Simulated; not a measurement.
## Run report: SiC, geometry relaxation (part 1 of 3)

- system: SiC (slab, 20 atoms in the cell)
- method: DFT r2SCAN, scalar-relativistic, plane waves, PAW, no spin polarisation

The structure derives from an entry of the Crystallography Open Database. It belongs to a series of runs on one base structure; here: (1 0 1) slab, atoms relaxed. Figures and captions count atoms from 1; the log counts them from 0 in places.

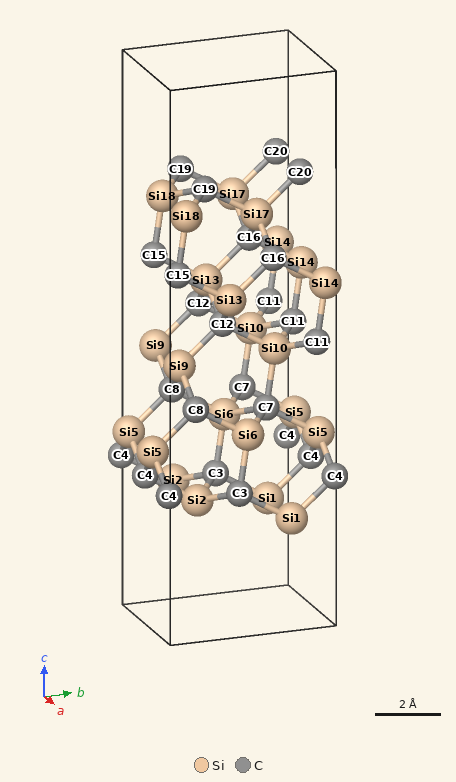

*The starting structure (ball-and-stick view of the 2 × 1 repeat of the cell, with the vacuum cut short, seen slightly off an axis; atoms are numbered from 1 in the order of the input). An atom can appear more than once, as a periodic image.*

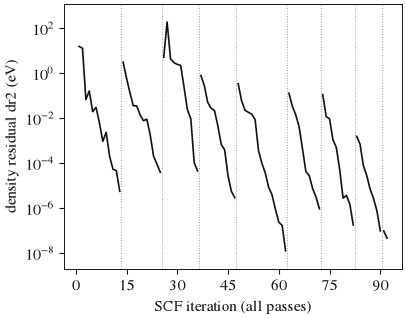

*Convergence of the self-consistent field: density residual dr2 against the SCF iteration. Dotted lines part the SCF passes that the log prints in full.*

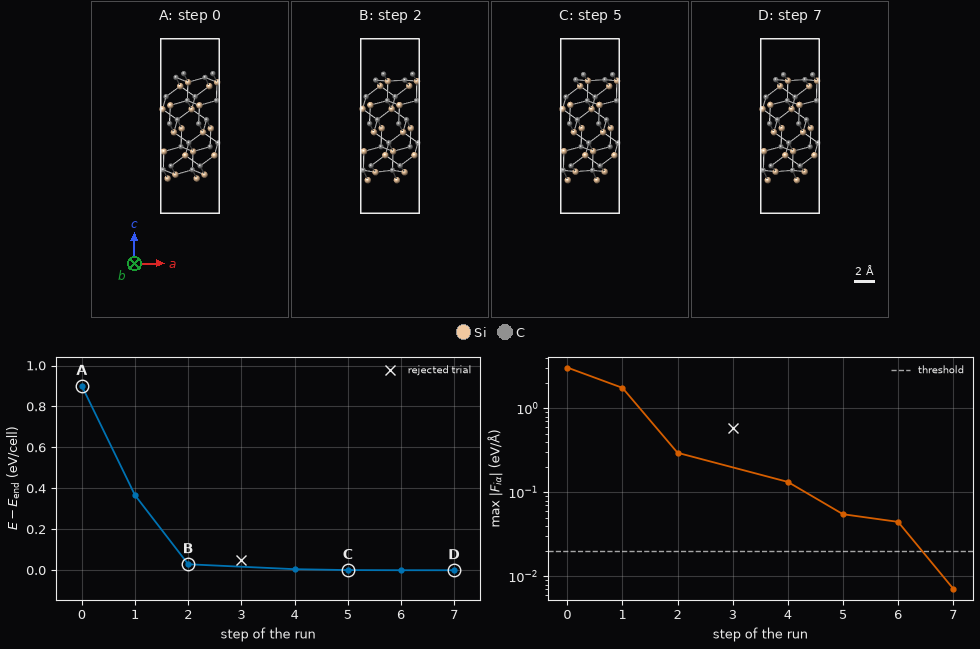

*Frames of the relaxation (ball-and-stick view of the 2 × 1 repeat of the cell, with the vacuum cut short (origin shifted), along the b axis) above the curves, on which the letters mark them (the first geometry is step 0 here and step 1 in the log).*

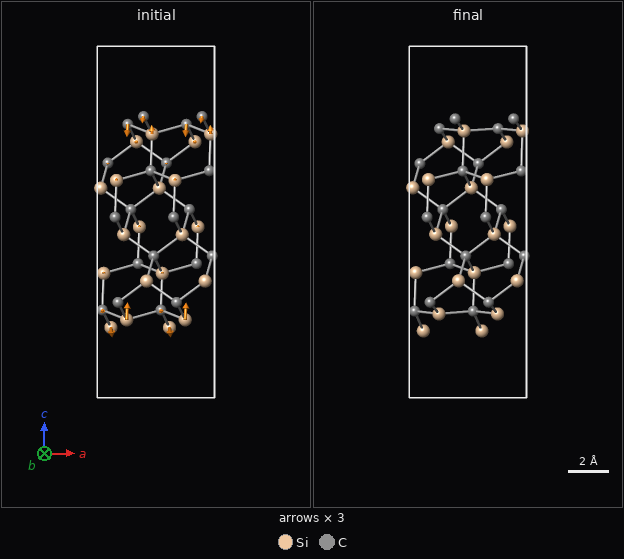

*Before (left) and after (right) the relaxation, at one scale (ball-and-stick view of the 2 × 1 repeat of the cell, with the vacuum cut short (origin shifted), along the b axis). The orange arrows give the displacements, magnified 3 times.*

After 7 geometry steps the energy has fallen by 0.900 eV per cell of the calculation. Largest force component: 3.1 eV/Å at the start, 0.0071 eV/Å at the end. The line search rejected the trial step at point 3 (counted from 0) and went back. The atom that moves furthest is Si2 (0.30 Å). By element the largest moves are Si 0.30 Å, C 0.23 Å. The cell doesn't change. Among the contacts that change: C15–Si18 1.883 → 2.046 Å, Si18–C20 1.897 → 1.814 Å, Si1–C3 1.897 → 1.978 Å, Si17–C20 1.883 → 1.802 Å. Among the angles that change: C15–Si18–C19 109.5° → 97.3°, Si2–C3–Si6 109.5° → 98.1°, Si17–C20–Si18 109.5° → 119.6°. (Atoms are counted from 1 in the order of the input.)

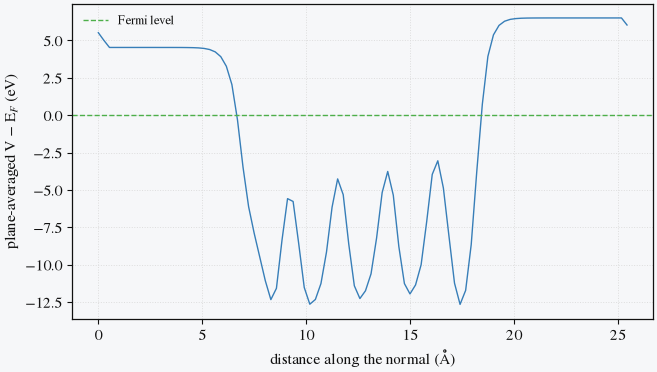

*Plane average of the electrostatic potential energy of an electron across the cell, from the Fermi level.*

The vacuum level lies 6.50 eV above the Fermi level on the upper side and 4.53 eV on the lower.

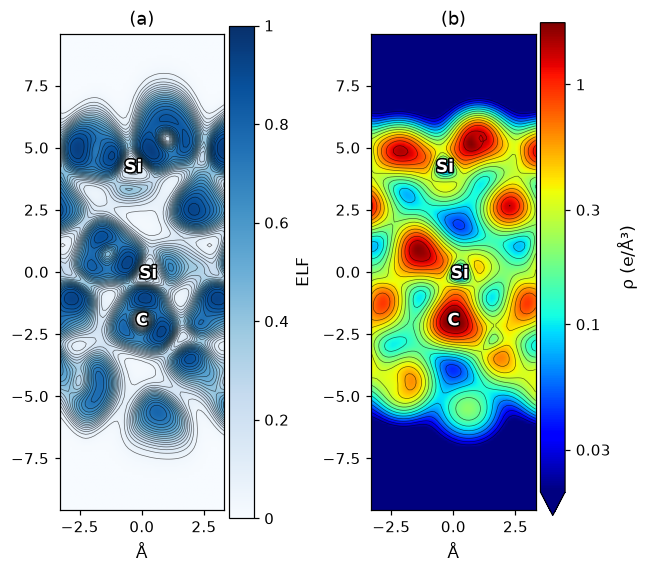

*(a) ELF; (b) valence pseudo-density on the (11̄0) plane of the calculation cell, a cut from vacuum to vacuum.*

The section cuts through C and Si sites. The density dies away to nearly zero in the vacuum. The fields are those of the smooth PAW valence density.

These pictures come from the run below.

### Input
```yaml
crystal:
  lattice:
    - [3.075195006, 0.0, 0.0]
    - [-1.537597503, 5.7075920343, 0.0]
    - [0.0, 0.0, 25.6997903428]
  atoms:
    - { symbol: Si, position: [0.8752036701, 0.7504073401, 0.2918311745] }
    - { symbol: Si, position: [0.1433471042, 0.2866942084, 0.307106949] }
    - { symbol: C, position: [0.7282157407, 0.4564314813, 0.3262744624] }
    - { symbol: C, position: [0.9963591748, 0.9927183496, 0.3415502369] }
    - { symbol: Si, position: [0.4840642749, 0.9681285497, 0.3834858216] }
    - { symbol: Si, position: [0.752207709, 0.504415418, 0.3987615962] }
    - { symbol: C, position: [0.3370763455, 0.6741526909, 0.4179291095] }
    - { symbol: C, position: [0.6052197796, 0.2104395592, 0.4332048841] }
    - { symbol: Si, position: [0.0929248797, 0.1858497593, 0.4751404688] }
    - { symbol: Si, position: [0.3610683138, 0.7221366276, 0.4904162433] }
    - { symbol: C, position: [0.9459369503, 0.8918739005, 0.5095837567] }
    - { symbol: C, position: [0.2140803844, 0.4281607688, 0.5248595312] }
    - { symbol: Si, position: [0.7017854845, 0.4035709689, 0.5667951159] }
    - { symbol: Si, position: [0.9699289186, 0.9398578372, 0.5820708905] }
    - { symbol: C, position: [0.5547975551, 0.1095951101, 0.6012384038] }
    - { symbol: C, position: [0.8229409892, 0.6458819784, 0.6165141784] }
    - { symbol: Si, position: [0.3106460893, 0.6212921785, 0.6584497631] }
    - { symbol: Si, position: [0.5787895234, 0.1575790468, 0.6737255376] }
    - { symbol: C, position: [0.1636581599, 0.3273163198, 0.692893051] }
    - { symbol: C, position: [0.431801594, 0.863603188, 0.7081688255] }
basis:
  ecutwfc: 500
kpoints:
  mp_grid: { grid: [9, 5, 1] }
hamiltonian:
  xc: r2scan
scf:
  occupations: { method: gaussian, width: 0.05 }
output:
  forces: true
  eigenvalues: true
  write_density: true
  write_potential: true
  elf: true
  volumetric_format: npy
relax:
  adjacent_minimum: "off"
  f_tol: 0.02
  max_steps: 60
efield:
  axis: 3
  dipole_correction: true
  ramp_width: 0.04
```

Run as:
```bash
dft run input.yaml --threads 2 --pin off --max-ram 5120MiB --backend cpu --events-out ev --progress --plain --runs-dir out
```

### Output
```
Warning: crystal.symmetry: narrowed to the stabiliser of the k-point mesh — unitary ops 2 → 1; excluded 1 operation that carries a point of the 9×5×1 mesh (shift [0, 0, 0]) off the mesh (the run samples exactly the mesh kpoints.mp_grid names, as under crystal.symmetry.detect: false, and its converged state has the mesh's symmetry, not the crystal's; ε∞, the Born charges and the force constants of a linear response (`dielectric:` by the response, `phonons.method: dfpt`) are averaged over those of the crystal's operations that the state keeps within a tolerance, where `mesh_tensors`, `unaveraged_element` or `gamma_mean_max_change_ev_ang2` stands beside them; a row that `dielectric.field_direction` solves alone is averaged likewise, with nothing beside; a Γ-centred mesh of equal divisions is mapped onto itself by every operation and keeps the whole group, as does a half-shifted one under kpoints.further_shifts: images)
Engine: dft, x86_64-unknown-linux-gnu
Pseudopotentials: kind: paw
Pseudopotential: Si, paw, valence charge 4, recommended cutoff 500 eV (meta_gga), Si.paw
Pseudopotential: C, paw, valence charge 4, recommended cutoff 500 eV (meta_gga), C.paw
Functional definition: r2SCAN
  parameter k0 = 0.174
  parameter k1 = 0.065
  parameter a1 = 4.9479
  exchange = r2scan_x(k0 = k0, k1 = k1, a1 = a1)
  correlation = r2scan_c
Crystal: 20 atoms, lattice volume = 451.082 Å³
Basis set: ecut = 500 eV, 11509 PW (Γ), exchange–correlation on 96×180×768 points (64 copies of the dense FFT grid, shifted against one another)
Bands: 60, of which v1, the nominal top of the filled ones, is band 40 counted from 1 (39 counted from 0)
Symmetry: 1 space group operations
k-points: 23 of 45 (time reversal used)
Non-local potential: Si, projectors of the file, l = 0: 2, l = 1: 2, l = 2: 2
Non-local potential: C, projectors of the file, l = 0: 2, l = 1: 2, l = 2: 1
PAW form: soft (Blöchl's): semilocal exchange-correlation on the pseudo side does not see the compensation charge
PAW frozen core: Si, regenerated for the run's functional (the file was generated under x = pbe(κ = 0.804, μ = 0.2195149727645171), c = pbe(β = 0.06672455060314922))
PAW frozen core: C, regenerated for the run's functional (the file was generated under x = pbe(κ = 0.804, μ = 0.2195149727645171), c = pbe(β = 0.06672455060314922))
PAW one-centre angular grid: Si, 302 points (default); XC on 160 Gauss nodes
PAW one-centre angular grid: C, 302 points (default); XC on 239 of its mesh's 2573 points in the sphere
Initial density: superposition of atomic densities (neutral atoms: chi_scale 0, normalization atom), corrected by the library's trained network
Initial wavefunctions: pseudopotential atomic-orbital guess
Functional: x = r2scan, c = r2scan; τ floored in thin density (d = 2e-4 eV/Å³)
SCF iter   1: F=—  HF=-8901.677572 eV  |F-HF|=—  |Δ(HF+E_count)|=         —  Δρ=1.38e-2  dr2=1.57e1  dr2_τ=1.74e0  ethr=1.77e-3  p=-0.194 e·Å  D=-7.80e-2 V/Å  ΔV_dip=2.00 eV  dr2_dipole=1.19e1  V_vac-E_F(+/−)=7.19/5.19 eV  ⟨swp⟩=9.6  Hψ=8807  notcnv=0  defer=223
efield: sawtooth ramp at fractional position 0.9800 (placed from the atoms, in the widest stretch of the axis that holds none; the zero of the levels goes with the place), width 0.0400; the density the first Hamiltonian is built on has a dipole p = -0.194 e·Å; the dipole correction subtracts the counter field D = -7.80e-2 V/Å, which shifts the + side's vacuum level by +2.00 eV against the − side's; the planar-averaged density in the ramp window peaks in size at 8.2e-5 e/Å³
preconditioner: auto → LDOS  [metal: Δε(μ)=0.003 eV  Ē_g=11.657 eV  σ=0.050 eV  W_gap=0.04  n_scr=46 (ndim 8)  ℏωp=15.6 eV  f_vac=0.459  D(μ)=14.65/eV (n_scr^D=106)  β→1.0]
SCF iter   2: F=—  HF=-8901.941663 eV  |F-HF|=—  |Δ(HF+E_count)|=   2.64e-1  Δρ=1.49e-2  dr2=1.30e1  dr2_τ=1.01e-1  ethr=1.77e-3  p=-0.248 e·Å  D=-9.93e-2 V/Å  ΔV_dip=2.55 eV  dr2_dipole=1.03e1  V_vac-E_F(+/−)=7.31/4.76 eV  ⟨swp⟩=2.5  Hψ=2140  notcnv=0  defer=303
SCF iter   3: F=—  HF=-8901.880699 eV  |F-HF|=—  |Δ(HF+E_count)|=   6.10e-2  Δρ=2.87e-3  dr2=6.83e-2  dr2_τ=4.32e-3  ethr=1.77e-3  p=-0.218 e·Å  D=-8.74e-2 V/Å  ΔV_dip=2.25 eV  dr2_dipole=2.29e-3  V_vac-E_F(+/−)=7.18/4.93 eV  ⟨swp⟩=2.0  Hψ=1211  notcnv=0  defer=303
SCF iter   4: F=—  HF=-8901.880819 eV  |F-HF|=—  |Δ(HF+E_count)|=   1.19e-4  Δρ=2.04e-3  dr2=1.63e-1  dr2_τ=8.28e-4  ethr=8.54e-5  p=-0.225 e·Å  D=-9.01e-2 V/Å  ΔV_dip=2.32 eV  dr2_dipole=1.20e-1  V_vac-E_F(+/−)=7.18/4.87 eV  ⟨swp⟩=2.7  Hψ=2213  notcnv=0  defer=287
SCF iter   5: F=—  HF=-8901.880138 eV  |F-HF|=—  |Δ(HF+E_count)|=   6.80e-4  Δρ=1.14e-3  dr2=1.95e-2  dr2_τ=7.60e-5  ethr=8.54e-5  p=-0.225 e·Å  D=-9.03e-2 V/Å  ΔV_dip=2.32 eV  dr2_dipole=6.41e-3  V_vac-E_F(+/−)=7.19/4.87 eV  ⟨swp⟩=1.0  Hψ=1096  notcnv=0  defer=287
SCF iter   6: F=—  HF=-8901.879877 eV  |F-HF|=—  |Δ(HF+E_count)|=   2.61e-4  Δρ=9.63e-4  dr2=3.03e-2  dr2_τ=5.02e-5  ethr=2.44e-5  p=-0.230 e·Å  D=-9.23e-2 V/Å  ΔV_dip=2.37 eV  dr2_dipole=2.19e-2  V_vac-E_F(+/−)=7.22/4.84 eV  ⟨swp⟩=1.3  Hψ=1124  notcnv=0  defer=287
SCF iter   7: F=—  HF=-8901.879743 eV  |F-HF|=—  |Δ(HF+E_count)|=   1.34e-4  Δρ=8.17e-4  dr2=6.24e-3  dr2_τ=4.92e-5  ethr=2.44e-5  p=-0.231 e·Å  D=-9.27e-2 V/Å  ΔV_dip=2.38 eV  dr2_dipole=1.05e-4  V_vac-E_F(+/−)=7.22/4.84 eV  ⟨swp⟩=1.0  Hψ=1094  notcnv=0  defer=287
SCF iter   8: F=—  HF=-8901.879576 eV  |F-HF|=—  |Δ(HF+E_count)|=   1.67e-4  Δρ=3.40e-4  dr2=9.38e-4  dr2_τ=2.63e-5  ethr=7.80e-6  p=-0.232 e·Å  D=-9.30e-2 V/Å  ΔV_dip=2.39 eV  dr2_dipole=3.79e-6  V_vac-E_F(+/−)=7.23/4.84 eV  ⟨swp⟩=1.1  Hψ=1194  notcnv=0  defer=287
SCF iter   9: F=—  HF=-8901.879682 eV  |F-HF|=—  |Δ(HF+E_count)|=   1.07e-4  Δρ=2.49e-4  dr2=2.36e-3  dr2_τ=5.18e-6  ethr=1.17e-6  p=-0.231 e·Å  D=-9.25e-2 V/Å  ΔV_dip=2.38 eV  dr2_dipole=1.75e-3  V_vac-E_F(+/−)=7.22/4.84 eV  ⟨swp⟩=2.6  Hψ=1588  notcnv=0  defer=287  recentre
SCF iter  10: F=—  HF=-8901.879676 eV  |F-HF|=—  |Δ(HF+E_count)|=   6.03e-6  Δρ=1.52e-4  dr2=2.06e-4  dr2_τ=1.33e-6  ethr=1.17e-6  p=-0.230 e·Å  D=-9.22e-2 V/Å  ΔV_dip=2.37 eV  dr2_dipole=4.93e-6  V_vac-E_F(+/−)=7.22/4.85 eV  ⟨swp⟩=1.0  Hψ=1094  notcnv=0  defer=287
SCF iter  11: F=—  HF=-8901.879672 eV  |F-HF|=—  |Δ(HF+E_count)|=   4.84e-6  Δρ=6.43e-5  dr2=5.41e-5  dr2_τ=3.42e-7  ethr=2.58e-7  p=-0.229 e·Å  D=-9.19e-2 V/Å  ΔV_dip=2.36 eV  dr2_dipole=1.69e-6  V_vac-E_F(+/−)=7.21/4.85 eV  ⟨swp⟩=1.8  Hψ=1478  notcnv=0  defer=287
SCF iter  12: F=—  HF=-8901.879672 eV  |F-HF|=—  |Δ(HF+E_count)|=   2.37e-8  Δρ=4.13e-5  dr2=4.66e-5  dr2_τ=2.66e-7  ethr=6.77e-8  p=-0.229 e·Å  D=-9.19e-2 V/Å  ΔV_dip=2.36 eV  dr2_dipole=2.16e-5  V_vac-E_F(+/−)=7.21/4.85 eV  ⟨swp⟩=2.3  Hψ=1602  notcnv=0  defer=287
SCF iter  13: F=-8901.879665 eV  HF=-8901.879671 eV  |F-HF|=6.40e-6  |Δ(HF+E_count)|=   4.55e-7  Δρ=1.61e-5  dr2=5.64e-6  dr2_τ=4.40e-8  ethr=1.25e-8  p=-0.229 e·Å  D=-9.19e-2 V/Å  ΔV_dip=2.36 eV  dr2_dipole=1.64e-6  V_vac-E_F(+/−)=7.21/4.85 eV  ⟨swp⟩=34.8  Hψ=18885  notcnv=0
SCF 1 converged in 13 iterations: F = -8901.879665 eV  dr2 = 5.64e-6
  greatest PAW one-centre occupation: 0.696 electrons in one spin orbital (limit 2), on the C atom at site 19 (counted from 0), in its partial waves of l = 0
relax step   1: F+E_penalty+E_count = -8901.87966469 eV  Δ(F+E_penalty+E_count) = +0.000e0 eV  max|allowed force component| = 3.066e0 eV/Å  Δτ_max = 0.0000 Å  (13 SCF iters, dr2 threshold 1.00e-5 eV, accepted)
Initial density: handed on by an earlier stage of this run
Initial wavefunctions: those handed on with the density
```

Run time: the r2SCAN relaxation behind this (20 atoms in its input) took 4.2 min (wall time) on 2 threads of AMD EPYC 9R45 (Zen 5), with a peak memory of 2 GiB. The host was shared, so the time is rough. The program was a development build.
